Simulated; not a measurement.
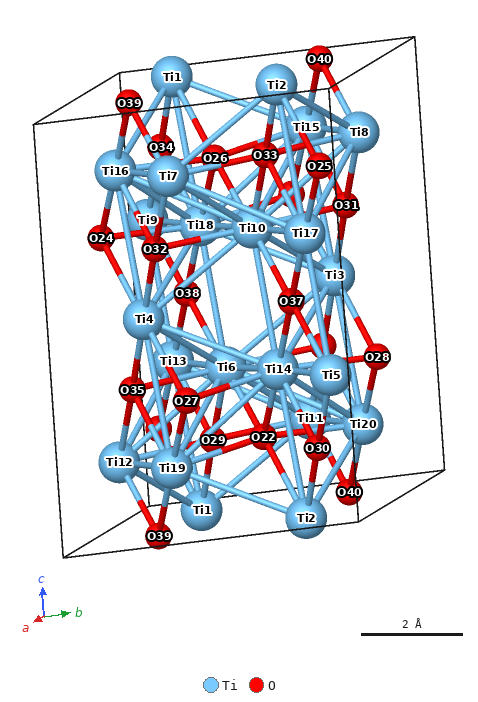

*The structure (ball-and-stick view of the cell of the calculation, seen slightly off an axis; atoms are numbered from 1 in the order of the input). An atom can appear more than once, as a periodic image.*

## Single-point calculation of TiO (part 1 of 2)

TiO (40 atoms in the cell), computed with DFT PBE, scalar-relativistic, plane waves, PAW, no spin polarisation.

The structure derives from an entry of the Crystallography Open Database. Figures and captions count atoms from 1; the log counts them from 0 in places.

The program's output:
```
Engine: dft, aarch64-unknown-linux-gnu
Pseudopotentials: kind: paw
Pseudopotential: Ti, paw, valence charge 12, recommended cutoff 420 eV (normal), Ti.paw
Pseudopotential: O, paw, valence charge 6, recommended cutoff 420 eV (normal), O.paw
Functional definition: PBE
  parameter kappa = 0.804
  parameter beta = 0.06672455060314922
  exchange = pbe_x(kappa = kappa, mu = beta*pi^2/3)
  correlation = pbe_c(beta = beta)
Crystal: 40 atoms, lattice volume = 431.978 Å³
Basis set: ecut = 420 eV, 8403 PW (Γ), exchange–correlation on 96×96×128 points (8 copies of the dense FFT grid, shifted against one another)
Bands: 220, of which v1, the nominal top of the filled ones, is band 180 counted from 1 (179 counted from 0)
Symmetry: 16 space group operations
Space group: C2/m (ITA 12), of the structure as read, at distance tolerance 7.6e-5 Å
k-points: 6 of 8
Non-local potential: Ti, projectors of the file, l = 0: 3, l = 1: 2, l = 2: 3, l = 3: 1
Non-local potential: O, projectors of the file, l = 0: 2, l = 1: 2, l = 2: 1
PAW form: soft (Blöchl's): semilocal exchange-correlation on the pseudo side does not see the compensation charge
PAW one-centre angular grid: Ti, 590 points (default); XC on 64 Gauss nodes
PAW one-centre angular grid: O, 110 points (default); XC on 64 Gauss nodes
Initial density: superposition of atomic densities (neutral atoms: chi_scale 0, normalization atom), corrected by the library's trained network
Initial wavefunctions: pseudopotential atomic-orbital guess
Functional: x = pbe(κ = 0.804, μ = 0.2195149727645171), c = pbe(β = 0.06672455060314922)
SCF iter   1: F=—  HF=-61391.512328 eV  |F-HF|=—  |Δ(HF+E_count)|=         —  Δρ=1.25e-2  dr2=1.23e0  ethr=1.77e-3  ⟨swp⟩=5.7  Hψ=5165  notcnv=0  defer=3
preconditioner: auto → LDOS  [metal: Δε(μ)=0.033 eV  Ē_g=9.473 eV  σ=0.050 eV  W_gap=0.34  n_scr=134 (ndim 8)  ℏωp=25.3 eV  f_vac=0.021  D(μ)=22.60/eV (n_scr^D=214)  β→1.0]
SCF iter   2: F=—  HF=-61391.487386 eV  |F-HF|=—  |Δ(HF+E_count)|=   2.49e-2  Δρ=1.07e-2  dr2=8.97e-1  ethr=3.42e-4  ⟨swp⟩=2.5  Hψ=2026  notcnv=0  defer=184
SCF iter   3: F=—  HF=-61391.404265 eV  |F-HF|=—  |Δ(HF+E_count)|=   8.31e-2  Δρ=2.32e-3  dr2=4.21e-2  ethr=2.49e-4  ⟨swp⟩=2.5  Hψ=1604  notcnv=0  defer=184
SCF iter   4: F=—  HF=-61391.401518 eV  |F-HF|=—  |Δ(HF+E_count)|=   2.75e-3  Δρ=3.99e-4  dr2=1.02e-3  ethr=1.17e-5  ⟨swp⟩=2.0  Hψ=1447  notcnv=0  defer=184
SCF iter   5: F=—  HF=-61391.401488 eV  |F-HF|=—  |Δ(HF+E_count)|=   3.02e-5  Δρ=1.05e-4  dr2=4.42e-5  ethr=2.83e-7  ⟨swp⟩=2.0  Hψ=1642  notcnv=0  defer=184
SCF iter   6: F=—  HF=-61391.401872 eV  |F-HF|=—  |Δ(HF+E_count)|=   3.84e-4  Δρ=3.07e-5  dr2=2.93e-6  ethr=1.23e-8  ⟨swp⟩=2.0  Hψ=2110  notcnv=0  defer=184
SCF iter   7: F=—  HF=-61391.401872 eV  |F-HF|=—  |Δ(HF+E_count)|=   5.47e-7  Δρ=9.84e-6  dr2=5.48e-7  ethr=8.15e-10  ⟨swp⟩=2.0  Hψ=2067  notcnv=0  defer=184
SCF iter   8: F=-61391.401872 eV  HF=-61391.401872 eV  |F-HF|=1.47e-8  |Δ(HF+E_count)|=   8.64e-9  Δρ=2.50e-6  dr2=2.28e-8  ethr=2.78e-11  ⟨swp⟩=11.2  Hψ=5757  notcnv=0
SCF 1 converged in 8 iterations: F = -61391.401872 eV  dr2 = 2.28e-8
  greatest PAW one-centre occupation: 0.999 electrons in one spin orbital (limit 2), on the Ti atom at site 11 (counted from 0), in its partial waves of l = 0
```

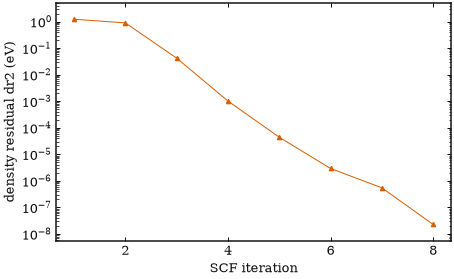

*Convergence of the self-consistent field: density residual dr2 against the SCF iteration.*

The residual falls at every step.

```
SCF converged after 8 iterations
Free energy (F): -61391.401872 eV
Harris-Foulkes:  -61391.401872 eV  (|F-HF|=1.47e-8)
Internal energy: -61391.375340 eV  (E = F + TS)
E sigma→0 (E₀):  -61391.388606 eV
Entropy (-TS):   -0.026533 eV (-0.663 meV/atom)
Fermi energy:    14.666011 eV
--- Per-component energies (eV) ---
  E_band       = -2733.895146
  E_kinetic    = 9014.500879
  E_local      = -21813.094479  (includes V_loc(G=0)·N_el)
  E_nonlocal   = 1110.852473
  E_hartree    = 8720.924589
  E_xc         = -3450.510082
  E_vxc        = -4358.269329  (∫ρ·V_xc dr)
  E_paw        = -24114.695380  (= ΣΔE_a)
  E_vpaw       = -4129.787282  (= ΣTr[D̂ρ^β])
  E_aug_tail   = 0.051260  (compensation charges beyond the density's cutoff)
  E_ewald      = -30859.404599
  E_smearing   = -0.026533  (= −TS)
  E_closure    = -0.000000  (closes the sum)
  Σ components = -61391.401872   (vs F -61391.401872, Δ=0.00e0)
--- Forces (eV/Å), atoms counted from 1 ---
  atom   1  Ti     0.00000000     0.00000000     0.00000000
  atom   2  Ti    -0.00000000     0.00000000    -0.00000000
  atom   3  Ti    -0.00000000     0.00000000    -0.00000000
  atom   4  Ti     0.00000000     0.00000000     0.00000000
  atom   5  Ti     1.12064724    -0.00000000    -0.28972183
  atom   6  Ti     1.12064724     0.00000000    -0.28972183
  atom   7  Ti     1.12064724    -0.00000000    -0.28972183
  atom   8  Ti     1.12064724     0.00000000    -0.28972183
  atom   9  Ti    -1.12064724     0.00000000     0.28972183
  atom  10  Ti    -1.12064724     0.00000000     0.28972183
  atom  11  Ti    -1.12064724    -0.00000000     0.28972183
  atom  12  Ti    -1.12064724     0.00000000     0.28972183
  atom  13  Ti     0.89900925    -0.00000000     0.38079397
  atom  14  Ti     0.89900925    -0.00000000     0.38079397
  atom  15  Ti     0.89900925     0.00000000     0.38079397
  atom  16  Ti     0.89900925    -0.00000000     0.38079397
  atom  17  Ti    -0.89900925    -0.00000000    -0.38079397
  atom  18  Ti    -0.89900925    -0.00000000    -0.38079397
  atom  19  Ti    -0.89900925     0.00000000    -0.38079397
  atom  20  Ti    -0.89900925     0.00000000    -0.38079397
  atom  21  O     -1.91578266     0.00000000     0.89638072
  atom  22  O     -1.91578266    -0.00000000     0.89638072
  atom  23  O     -1.91578266     0.00000000     0.89638072
  atom  24  O     -1.91578266    -0.00000000     0.89638072
  atom  25  O      1.91578266     0.00000000    -0.89638072
  atom  26  O      1.91578266    -0.00000000    -0.89638072
  atom  27  O      1.91578266    -0.00000000    -0.89638072
  atom  28  O      1.91578266     0.00000000    -0.89638072
  atom  29  O      0.01214500    -0.00000000     0.72511376
  atom  30  O      0.01214500     0.00000000     0.72511376
  atom  31  O      0.01214500    -0.00000000     0.72511376
  atom  32  O      0.01214500     0.00000000     0.72511376
  atom  33  O     -0.01214500     0.00000000    -0.72511376
  atom  34  O     -0.01214500     0.00000000    -0.72511376
  atom  35  O     -0.01214500    -0.00000000    -0.72511376
  atom  36  O     -0.01214500     0.00000000    -0.72511376
  atom  37  O      0.00000000     0.00000000     0.00000000
  atom  38  O      0.00000000     0.00000000    -0.00000000
  atom  39  O      0.00000000    -0.00000000     0.00000000
  atom  40  O      0.00000000     0.00000000     0.00000000
  max |Σ_I F_I| component: 1.55e-15 eV/Å
--- Band table (eV; the first three rows and the last of 6) ---
  k-point 0: bands = ["-43.1345", "-43.1213", "-43.0973", "-43.0973", "-43.0968", "-43.0968", "-43.0802", "-43.0774", "-42.9602", "-42.9524", "-42.9463", "-42.9463", "-42.9462", "-42.9462", "-42.9294", "-42.9290", "-42.5063", "-42.5063", "-42.5047", "-42.5019", "-19.7800", "-19.7780", "-19.7660", "-19.7660", "-19.7204", "-19.7096", "-19.7096", "-19.7044", "-19.7044", "-19.6821", "-19.6653", "-19.6548", "-19.6548", "-19.6461", "-19.5257", "-19.5257", "-19.4869", "-19.4838", "-19.4747", "-19.4580",
      "-19.4580", "-19.4441", "-19.4314", "-19.3724", "-19.3534", "-19.3463", "-19.3186", "-19.3130", "-19.3130", "-19.2938", "-19.2741", "-19.2683", "-19.2683", "-19.2678", "-19.2175", "-19.2166", "-19.2166", "-19.1903", "-19.1570", "-19.1473", "-19.1473", "-19.0787", "-19.0583", "-19.0583", "-19.0357", "-19.0344", "-19.0344", "-18.9911", "-18.9911", "-18.9755", "-18.9503", "-18.9395", "-18.9267", "-18.9267", "-18.9088", "-18.8618", "-18.4056", "-18.4046", "-18.3892", "-18.3892",
      "-6.6232", "-6.2329", "-6.0520", "-5.9993", "-5.9372", "-5.9060", "-5.8037", "-5.7627", "-5.7541", "-5.7541", "-5.6861", "-5.6861", "-5.6328", "-5.6328", "-5.4807", "-5.4807", "-4.9399", "-4.9399", "-4.9246", "-4.7777", "6.6602", "6.6602", "6.7236", "6.7236", "6.7331", "6.7331", "6.7651", "6.7651", "6.9201", "6.9478", "7.0469", "7.0469", "7.0934", "7.2291", "7.2291", "7.2739", "7.3711", "7.4350", "7.4765", "7.4978",
      "7.5312", "7.7913", "7.7913", "7.8317", "7.8317", "7.8317", "7.9448", "7.9973", "7.9973", "8.0032", "8.0654", "8.1277", "8.2032", "8.2079", "8.2079", "8.2288", "8.3769", "8.3769", "8.3788", "8.3788", "8.7419", "8.8200", "8.8716", "8.8901", "8.9238", "8.9967", "8.9967", "9.2246", "9.2246", "9.2329", "9.2430", "9.3167", "9.4550", "9.5762", "9.8702", "9.8945", "10.0431", "10.3786", "10.4523", "10.4523",
      "11.7393", "12.2335", "12.3975", "12.6764", "12.6802", "13.1312", "13.1312", "13.1439", "13.5639", "13.5639", "13.9016", "13.9016", "14.1047", "14.1478", "14.1783", "14.1783", "14.3825", "14.4513", "14.8069", "14.8540", "14.8909", "15.0258", "15.2288", "15.2360", "15.2360", "15.3734", "15.3734", "15.4007", "15.5836", "15.6046", "15.6098", "15.7202", "15.7202", "15.7217", "15.7217", "15.7473", "15.7817", "15.8087", "15.8087", "15.8837",
      "15.8837", "15.9882", "16.0594", "16.0594", "16.1842", "16.2363", "16.2363", "16.2544", "16.2931", "16.2931", "16.3005", "16.3005", "16.4067", "16.4187", "16.4187", "16.4264", "16.4525", "16.4924", "16.6460", "16.6956"]
  k-point 1: bands = ["-43.1282", "-43.1282", "-43.0973", "-43.0973", "-43.0968", "-43.0968", "-43.0787", "-43.0787", "-42.9561", "-42.9561", "-42.9464", "-42.9464", "-42.9460", "-42.9460", "-42.9293", "-42.9293", "-42.5063", "-42.5063", "-42.5033", "-42.5033", "-19.7847", "-19.7847", "-19.7383", "-19.7383", "-19.7280", "-19.7280", "-19.7199", "-19.7199", "-19.6880", "-19.6880", "-19.6651", "-19.6651", "-19.6397", "-19.6397", "-19.5669", "-19.5669", "-19.4813", "-19.4813", "-19.4400", "-19.4400",
      "-19.4350", "-19.4350", "-19.4215", "-19.4215", "-19.3357", "-19.3357", "-19.3310", "-19.3310", "-19.2979", "-19.2979", "-19.2771", "-19.2771", "-19.2584", "-19.2584", "-19.2106", "-19.2106", "-19.2052", "-19.2052", "-19.1588", "-19.1588", "-19.1032", "-19.1032", "-19.0798", "-19.0798", "-19.0361", "-19.0361", "-19.0052", "-19.0052", "-18.9702", "-18.9702", "-18.9365", "-18.9365", "-18.9290", "-18.9290", "-18.8981", "-18.8981", "-18.4051", "-18.4051", "-18.3896", "-18.3896",
      "-6.4652", "-6.4652", "-5.9641", "-5.9641", "-5.9297", "-5.9297", "-5.8106", "-5.8106", "-5.7547", "-5.7547", "-5.6791", "-5.6791", "-5.6367", "-5.6367", "-5.4852", "-5.4852", "-4.9377", "-4.9377", "-4.8394", "-4.8394", "6.6302", "6.6302", "6.6634", "6.6634", "6.7293", "6.7293", "6.7326", "6.7326", "6.8121", "6.8121", "7.0272", "7.0272", "7.2251", "7.2251", "7.2372", "7.2372", "7.3968", "7.3968", "7.4529", "7.4529",
      "7.7025", "7.7025", "7.7926", "7.7926", "7.8919", "7.8919", "8.0884", "8.0884", "8.1268", "8.1268", "8.1727", "8.1727", "8.2757", "8.2757", "8.2945", "8.2945", "8.3389", "8.3389", "8.7509", "8.7509", "8.8556", "8.8556", "8.8770", "8.8770", "8.9558", "8.9558", "8.9671", "8.9671", "9.0015", "9.0015", "9.0703", "9.0703", "9.3785", "9.3785", "9.8046", "9.8046", "10.1653", "10.1653", "10.4570", "10.4570",
      "12.0786", "12.0786", "12.7148", "12.7148", "13.0260", "13.0260", "13.2147", "13.2147", "13.3644", "13.3644", "13.6018", "13.6018", "13.9915", "13.9915", "14.1675", "14.1675", "14.6427", "14.6427", "14.8188", "14.8188", "14.8509", "14.8509", "15.0421", "15.0421", "15.3708", "15.3708", "15.3928", "15.3928", "15.4103", "15.4103", "15.7329", "15.7329", "15.8096", "15.8096", "15.9255", "15.9255", "15.9258", "15.9258", "15.9263", "15.9263",
      "15.9785", "15.9785", "16.1393", "16.1393", "16.1788", "16.1788", "16.1815", "16.1815", "16.1816", "16.1816", "16.2614", "16.2614", "16.3579", "16.3579", "16.3761", "16.3761", "16.6870", "16.6870", "16.6967", "16.6967"]
```

Cost: the run behind this (40 atoms in its input) took 20 s (wall time) on 4 threads of Arm Neoverse N1, with a peak memory of 2.3 GiB. Command: `dft run input.yaml --threads 4 --pin off --max-ram 10240MiB --backend cpu --events-out ev --progress --plain --runs-dir out`. The host was shared, and the program was a development build.
